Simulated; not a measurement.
**Cost against accuracy in the optics of Hf**

Settings are changed, step by step, from a base run on Hf.

Method: DFT, PBE, plane-wave PAW, default files, scalar-relativistic, independent-particle optical response without local fields.

## Step 1: Starting point

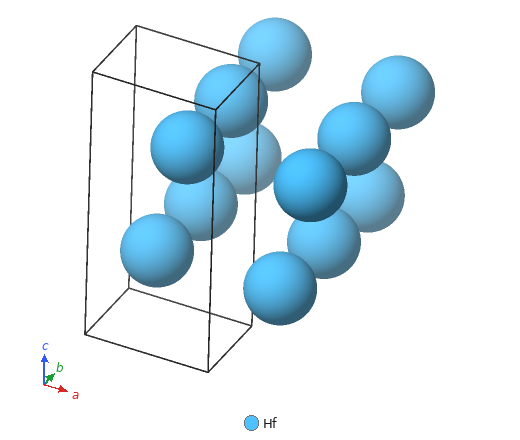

Start, viewed slightly off an axis; hafnium blue. 2×3×1 cells are drawn.

## Step 2: Spectrum

With the density converged, the vertical transitions are summed over the zone.

The input, input.yaml:

```yaml
crystal:
  lattice:
    - [3.1967, 0.0, 0.0]
    - [-1.59835, 2.7684234083, 0.0]
    - [0.0, 0.0, 5.0578]
  atoms:
    - { symbol: Hf, position: [0.6666666667, 0.3333333333, 0.75] }
    - { symbol: Hf, position: [0.3333333333, 0.6666666667, 0.25] }
kpoints:
  mp_grid: { grid: [11, 11, 6] }
scf:
  occupations: { method: fermi_dirac, width: 0.05 }
hamiltonian:
  xc: pbe
  pseudopotentials: { kind: paw }
output:
  optics:
    e_range: [0, 20]
    de: 0.05
    sigma: 0.1
    drude_damping: 0.03
    nscf_kmesh: { grid: [12, 12, 7] }
    bands: { spectra_wanted_up_to: 20 }
```

Run with:

```bash
$ dft run input.yaml --threads 4 --pin off --max-ram 8192MiB --backend cpu --events-out ev --progress --plain --runs-dir out
```

Numbers of over 12 decimals in the logs are rounded to 6 here.

Output:

```text
[...]
Crystal: 2 atoms, lattice volume = 44.761 Å³
Basis set: ecut = 420 eV, 881 PW (Γ)
Bands: 32, of which v1, the nominal top of the filled ones, is band 26 counted from 1 (25 counted from 0)
[...]
Space group: P63/mmc (ITA 194), of the structure as read, at distance tolerance 3.6e-5 Å
k-points: 64 of 726
[...]
SCF 1 converged in 9 iterations: F = -31442.728507 eV  dr2 = 9.91e-12
[...]
SCF converged after 9 iterations
Free energy (F): -31442.728507 eV
[...]
Fermi energy:    19.888659 eV
[...]
(head of the table of spectra)
# intraband_term = drude
# n_periodic_directions = 3
# eps1_interband_at_0(xx yy zz xy xz yz) = 93.755417 93.755417 70.803984 0.000000 -0.000000 0.000000
# eps1_interband_at_0_completed(xx yy zz) = 93.821648 93.821648 70.870461
# k_sum = mesh_cells
# eps2_relative_error = 0.0084
# drude_weight_relative_error = 0.0123
# eps1_interband_at_0_relative_error = 0.0172
# f_sum_interband_n_eff(xx yy zz) = 24.226900 24.226900 24.192983
# f_sum_interband_n_eff_momentum_only(xx yy zz) = 19.639865 19.639865 19.574884
# fermi_ev = 19.901677
# fermi_mp_grid = 12 12 7
# fermi_mp_shift = 0 0 0
# occupation_method = fermi_dirac
# smearing_width_ev = 5e-2
# drude_damping_ev = 3e-2
# drude_plasma_energy_squared_ev2(xx yy zz xy xz yz) = 16.807566 16.807566 18.217364 0.000000 0.000000 0.000000
# drude_plasma_energy_ev(xx yy zz) = 4.099703 4.099703 4.268180
# f_sum_intraband_n_eff(xx yy zz) = 0.545615 0.545615 0.591380
# f_sum_n_eff(xx yy zz) = 24.772515 24.772515 24.784364 of n_electrons = 52.000000
```

Wall time 23 s (4 threads of Arm Neoverse V2, shared host); peak memory 1.2 GiB.

This step gave:

* main peak of the optical conductivity above 1 eV, first axis: 2.346 eV
* Drude plasma energy, first axis: 4.100 eV
* bands summed: 58
* spectra valid up to: 32.85 eV
* program's estimate of the k-sum error in Im epsilon: 0.84 %
* electrons in the f-sum: 24.77

The Im ε has structure finer than the step of the table below, so its rows give means over 2 eV, whole bins alone (the curve runs from 0.3 to 20 eV). Peaks (eV: height): E ∥ x or y 0.9: 40.0, 2.3: 29.5; E ∥ z 0.8: 101, 1.9: 58.2.

Im ε against photon energy; means over each step:

| photon energy (eV) | E ∥ x or y | E ∥ z |
| --- | --- | --- |
| 2 | 26.6 | 29.3 |
| 4 | 10.4 | 10.1 |
| 6 | 6.08 | 5.95 |
| 8 | 3.42 | 2.41 |
| 10 | 3.76 | 3.95 |
| 12 | 1.24 | 1.30 |
| 14 | 0.997 | 0.927 |
| 16 | 0.700 | 0.620 |
| 18 | 0.498 | 0.472 |

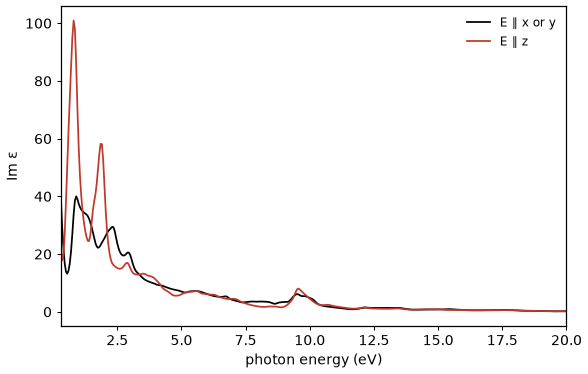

Im ε against photon energy.

## Step 3: Functional LDA

The cell stays as it is, so only the potential changes with the functional.

This step: DFT, LDA, plane-wave PAW, default files, scalar-relativistic, independent-particle optical response without local fields.

Changes to input.yaml since step 2:

```diff
@@ -13,3 +13,3 @@
 hamiltonian:
-  xc: pbe
+  xc: lda
   pseudopotentials: { kind: paw }
```

Output:

```text
[...]
Crystal: 2 atoms, lattice volume = 44.761 Å³
Basis set: ecut = 420 eV, 881 PW (Γ)
Bands: 32, of which v1, the nominal top of the filled ones, is band 26 counted from 1 (25 counted from 0)
[...]
k-points: 64 of 726
[...]
SCF 1 converged in 10 iterations: F = -30953.642002 eV  dr2 = 3.40e-13
[...]
SCF converged after 10 iterations
Free energy (F): -30953.642002 eV
[...]
Fermi energy:    19.549422 eV
[...]
(head of the table of spectra)
# intraband_term = drude
# n_periodic_directions = 3
[...]
# eps1_interband_at_0_completed(xx yy zz) = 104.330483 104.330483 77.237682
# k_sum = mesh_cells
# eps2_relative_error = 0.0086
# drude_weight_relative_error = 0.0114
# eps1_interband_at_0_relative_error = 0.0161
# f_sum_interband_n_eff(xx yy zz) = 24.219464 24.219464 24.184727
# f_sum_interband_n_eff_momentum_only(xx yy zz) = 19.643180 19.643180 19.576114
# fermi_ev = 19.558638
# fermi_mp_grid = 12 12 7
# fermi_mp_shift = 0 0 0
# occupation_method = fermi_dirac
# smearing_width_ev = 5e-2
# drude_damping_ev = 3e-2
[...]
# drude_plasma_energy_ev(xx yy zz) = 4.092600 4.092600 4.256302
# f_sum_intraband_n_eff(xx yy zz) = 0.543726 0.543726 0.588093
# f_sum_n_eff(xx yy zz) = 24.763190 24.763190 24.772820 of n_electrons = 52.000000
```

Run time: 24 s. Hardware: 4 threads; peak memory 1.2 GiB; 90 s of CPU time.

This step gave:

- main peak of the optical conductivity above 1 eV, first axis: 2.303 eV
- Drude plasma energy, first axis: 4.093 eV
- spectra valid up to: 32.78 eV
- program's estimate of the k-sum error in Im epsilon: 0.86 %
- electrons in the f-sum: 24.76

The Im ε, E ∥ x or y has structure finer than the step of the table below, so its rows give means over 1 eV, whole bins alone (the curve runs from 0.3 to 20 eV). Peaks (eV: height): base run 0.9: 40.0, 2.3: 29.5; functional LDA 0.8: 45.5.

The runs together, line E ∥ x or y. The Im ε, E ∥ x or y by photon energy; means over each step:

| photon energy (eV) | base run | functional LDA |
| --- | --- | --- |
| 1 | 30.4 | 34.9 |
| 2 | 26.0 | 27.3 |
| 3 | 17.5 | 17.0 |
| 4 | 9.72 | 9.75 |
| 5 | 7.30 | 7.66 |
| 6 | 6.21 | 6.15 |
| 7 | 4.27 | 4.03 |
| 8 | 3.50 | 3.51 |
| 9 | 3.78 | 4.12 |
| 10 | 4.41 | 3.85 |
| 11 | 1.49 | 1.36 |
| 12 | 1.19 | 1.13 |
| 13 | 1.38 | 1.34 |
| 14 | 0.900 | 0.891 |
| 15 | 0.850 | 0.828 |
| 16 | 0.672 | 0.695 |
| 17 | 0.590 | 0.599 |
| 18 | 0.527 | 0.517 |
| 19 | 0.269 | 0.264 |

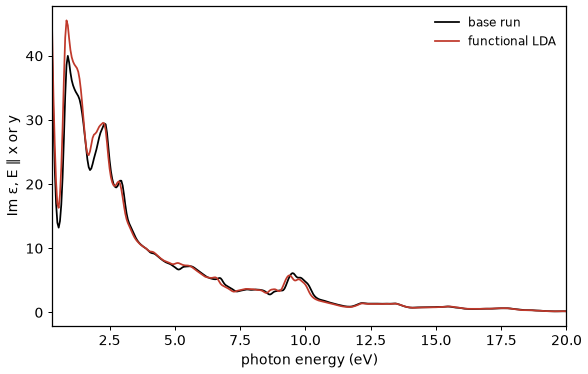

Im ε, E ∥ x or y against photon energy.

The conductivity's main peak above 1 eV goes from 2.35 to 2.30 eV and the Drude plasma energy along the first axis hardly moves (4.100 to 4.093 eV), at about the same cost.

## Step 4: Functional r2SCAN

The geometry of step 2 again, with the functional and the cutoff changed.

One rung up from the GGA: a meta-GGA.

This step: DFT, r2SCAN, plane-wave PAW, default files, scalar-relativistic, independent-particle optical response without local fields.

Changes to input.yaml since step 3:

```diff
@@ -13,3 +13,3 @@
 hamiltonian:
-  xc: lda
+  xc: r2scan
   pseudopotentials: { kind: paw }
```

Total energies of two functionals don't compare. The cutoff isn't typed and follows the default for these files.

Output:

```text
[...]
Crystal: 2 atoms, lattice volume = 44.761 Å³
Basis set: ecut = 500 eV, 1117 PW (Γ), exchange–correlation on 96×96×160 points (64 copies of the dense FFT grid, shifted against one another)
Bands: 32, of which v1, the nominal top of the filled ones, is band 26 counted from 1 (25 counted from 0)
[...]
k-points: 64 of 726
[...]
SCF 1 converged in 11 iterations: F = -31466.129764 eV  dr2 = 3.70e-13
[...]
SCF converged after 11 iterations
Free energy (F): -31466.129764 eV
[...]
Fermi energy:    19.824058 eV
[...]
(head of the table of spectra)
# intraband_term = drude
# n_periodic_directions = 3
[...]
# eps1_interband_at_0_completed(xx yy zz) = 74.675441 74.675441 57.686500
# k_sum = mesh_cells
# eps2_relative_error = 0.0017
# drude_weight_relative_error = 0.0037
# eps1_interband_at_0_relative_error = 0.0124
# f_sum_interband_n_eff(xx yy zz) = 24.999015 24.999015 24.963917
# f_sum_interband_n_eff_momentum_only(xx yy zz) = 18.820646 18.820646 18.763569
# fermi_ev = 19.831098
# fermi_mp_grid = 12 12 7
# fermi_mp_shift = 0 0 0
# occupation_method = fermi_dirac
# smearing_width_ev = 5e-2
# drude_damping_ev = 3e-2
[...]
# drude_plasma_energy_ev(xx yy zz) = 4.199929 4.199929 4.403881
# f_sum_intraband_n_eff(xx yy zz) = 0.572619 0.572619 0.629582
# f_sum_n_eff(xx yy zz) = 25.571634 25.571634 25.593500 of n_electrons = 52.000000
```

The job ended after 54 s (4 threads; peak memory 1.4 GiB; 3.5 min of CPU time).

Numbers from this step:

| Property | Result |
| --- | --- |
| main peak of the optical conductivity above 1 eV, first axis | 2.515 eV |
| Drude plasma energy, first axis | 4.200 eV |
| bands summed | 56 |
| spectra valid up to | 32.88 eV |
| program's estimate of the k-sum error in Im epsilon | 0.17 % |
| electrons in the f-sum | 25.57 |

The Im ε, E ∥ x or y has structure finer than the step of the table below, so its rows give means over 1 eV, whole bins alone (the curve runs from 0.3 to 20 eV). Peaks (eV: height): base run 0.9: 40.0, 2.3: 29.5; functional r2SCAN 1.0: 29.4, 2.5: 28.0, 10.2: 6.46.

The runs together, line E ∥ x or y. Im ε, E ∥ x or y against photon energy; means over each step:

| photon energy (eV) | base run | functional r2SCAN |
| --- | --- | --- |
| 1 | 30.4 | 21.1 |
| 2 | 26.0 | 21.9 |
| 3 | 17.5 | 19.9 |
| 4 | 9.72 | 10.1 |
| 5 | 7.30 | 6.93 |
| 6 | 6.21 | 6.39 |
| 7 | 4.27 | 4.85 |
| 8 | 3.50 | 3.17 |
| 9 | 3.78 | 2.99 |
| 10 | 4.41 | 4.97 |
| 11 | 1.49 | 2.94 |
| 12 | 1.19 | 1.36 |
| 13 | 1.38 | 1.44 |
| 14 | 0.900 | 1.20 |
| 15 | 0.850 | 0.785 |
| 16 | 0.672 | 0.827 |
| 17 | 0.590 | 0.615 |
| 18 | 0.527 | 0.611 |
| 19 | 0.269 | 0.397 |

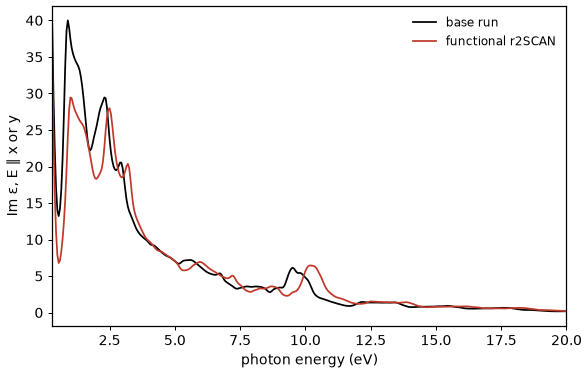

Im ε, E ∥ x or y, plotted against photon energy.

The conductivity's main peak above 1 eV goes from 2.35 to 2.51 eV and the Drude plasma energy along the first axis goes from 4.10 to 4.20 eV, at 2.3 times the base run's time.

## Step 5: Spin-orbit coupling

Spin-orbit coupling splits p, d and f bands, most on heavy atoms, and doubles the states to solve for.

This step: DFT, PBE, plane-wave PAW, default files, with spin-orbit coupling, independent-particle optical response without local fields.

Changes to input.yaml since step 4:

```diff
@@ -13,4 +13,7 @@
 hamiltonian:
-  xc: r2scan
-  pseudopotentials: { kind: paw }
+  xc: pbe
+  pseudopotentials: { kind: paw_fr }
+magnetization:
+  noncollinear: true
+  spin_orbit: true
 output:
```

Output:

```text
[...]
Crystal: 2 atoms, lattice volume = 44.761 Å³
Basis set: ecut = 420 eV, 881 PW (Γ)
Bands: 64, of which v1, the nominal top of the filled ones, is band 52 counted from 1 (51 counted from 0)
[...]
k-points: 64 of 726
[...]
SCF 1 converged in 11 iterations: F = -31479.992461 eV  dr2 = 1.63e-12
[...]
SCF converged after 11 iterations
Magnetization: |M| = 0.0000 μB,  M = (+0.0000, +0.0000, +0.0000) μB
[...]
Free energy (F): -31479.992461 eV
[...]
Fermi energy:    19.870122 eV
[...]
(head of the table of spectra)
# intraband_term = drude
# n_periodic_directions = 3
[...]
# eps1_interband_at_0_completed(xx yy zz) = 83.167496 83.167496 156.504946
# k_sum = mesh_cells
# eps2_relative_error = 0.0014
# drude_weight_relative_error = 0.0082
# eps1_interband_at_0_relative_error = 0.0167
# f_sum_interband_n_eff(xx yy zz) = 23.944958 23.944958 23.939820
# f_sum_interband_n_eff_momentum_only(xx yy zz) = 19.503011 19.503011 19.440608
# fermi_ev = 19.878780
# fermi_mp_grid = 12 12 7
# fermi_mp_shift = 0 0 0
# occupation_method = fermi_dirac
# smearing_width_ev = 5e-2
# drude_damping_ev = 3e-2
[...]
# drude_plasma_energy_ev(xx yy zz) = 3.949446 3.949446 4.054420
# f_sum_intraband_n_eff(xx yy zz) = 0.506354 0.506354 0.533628
# f_sum_n_eff(xx yy zz) = 24.451311 24.451311 24.473448 of n_electrons = 52.000000
```

The job ended after 11 min (4 threads; peak memory 3 GiB).

Numbers from this step:

| Quantity | Value |
| --- | --- |
| main peak of the optical conductivity above 1 eV, first axis | 2.324 eV |
| Drude plasma energy, first axis | 3.949 eV |
| bands summed | 110 |
| spectra valid up to | 30.05 eV |
| program's estimate of the k-sum error in Im epsilon | 0.14 % |
| electrons in the f-sum | 24.45 |

The Im ε, E ∥ x or y has structure finer than the step of the table below, so its rows give means over 1 eV, whole bins alone (the curve runs from 0.3 to 20 eV). Peaks (eV: height): base run 0.9: 40.0, 2.3: 29.5; spin-orbit coupling 0.9: 38.8, 2.3: 30.0.

The runs together, line E ∥ x or y. The Im ε, E ∥ x or y by photon energy; means over each step:

| photon energy (eV) | base run | spin-orbit coupling |
| --- | --- | --- |
| 1 | 30.4 | 30.9 |
| 2 | 26.0 | 24.8 |
| 3 | 17.5 | 17.7 |
| 4 | 9.72 | 9.77 |
| 5 | 7.30 | 7.03 |
| 6 | 6.21 | 6.30 |
| 7 | 4.27 | 4.35 |
| 8 | 3.50 | 3.44 |
| 9 | 3.78 | 3.65 |
| 10 | 4.41 | 4.54 |
| 11 | 1.49 | 1.66 |
| 12 | 1.19 | 1.15 |
| 13 | 1.38 | 1.27 |
| 14 | 0.900 | 0.977 |
| 15 | 0.850 | 0.865 |
| 16 | 0.672 | 0.754 |
| 17 | 0.590 | 0.544 |
| 18 | 0.527 | 0.457 |
| 19 | 0.269 | 0.310 |

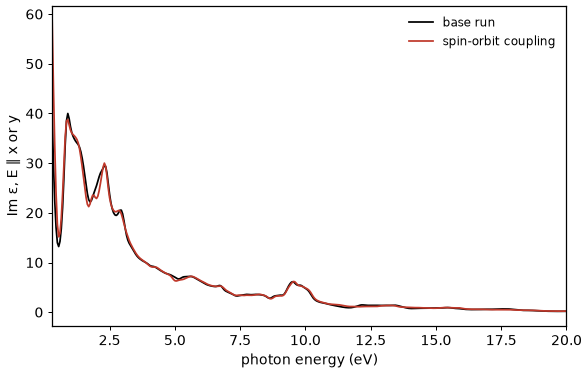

Im ε, E ∥ x or y, plotted against photon energy.

The conductivity's main peak above 1 eV goes from 2.35 to 2.32 eV and the Drude plasma energy along the first axis goes from 4.10 to 3.95 eV, at 27 times the base run's time.

## Step 6: The ladder

Times are for 4 threads of Arm Neoverse V2, shared host. Results by setting:

| no. | run | Drude plasma energy, first axis (eV) | main peak of the optical conductivity above 1 eV, first axis (eV) | time | memory (GiB) |
| --- | --- | --- | --- | --- | --- |
| 1 | spectrum | 4.100 | 2.346 | 23 s | 1.2 |
| 2 | functional LDA | 4.093 | 2.303 | 24 s | 1.2 |
| 3 | functional r2SCAN | 4.200 | 2.515 | 54 s | 1.4 |
| 4 | spin-orbit coupling | 3.949 | 2.324 | 11 min | 3.0 |

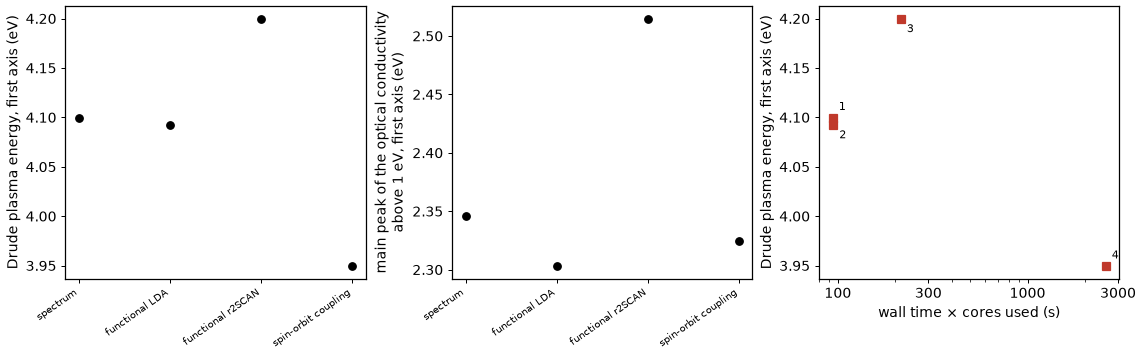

The series as plots; the last panel sets the first result against cost, with the runs numbered as in the table.

## Step 7: Results

| Item | Value |
| --- | --- |
| main peak of the optical conductivity above 1 eV, first axis | 2.35 eV |
| Drude plasma energy, first axis | 4.10 eV |

What this shows: The Drude plasma energy along the first axis moves most in “spin-orbit coupling” (-4 %) and “functional r2SCAN” (+2 %). It changes by under 1 % in “functional LDA”. Along x the bare Drude plasma energy is 4.1 eV; Re ε first rises through zero at 0.61 eV, far lower, because interband transitions screen the carriers. Im ε is 15 there, so the loss peak at that energy is weak. Across the runs of step 6 the Drude plasma energy, first axis runs from 3.95 eV (spin-orbit coupling) to 4.20 eV (functional r2SCAN), while the wall time spans a factor of 27. In the base run ε includes the program's bounded estimate of what the bands above those summed add. The carriers' damping of 0.03 eV is typed, not computed; at 0.8 eV the carriers give 3 % of Im ε along the first axis; the rest comes from the sum over bands, which at low energy also holds close bands and the noise of the mesh. Spin-orbit coupling is left out of the base run although heavy atoms are present. The Fermi-Dirac width of 0.05 eV acts as an electron temperature of 580 K in the carriers' term.

[Logs are printed without paths, hosts, clocks, repeated set-up lines and the standing remarks that a program may print on its own settings, such as how far it seeks lower states.]

[Hosts, paths, dates, database ids (printed as entryN), source tags and the programs' standing remarks are cut or masked in the printed files.]
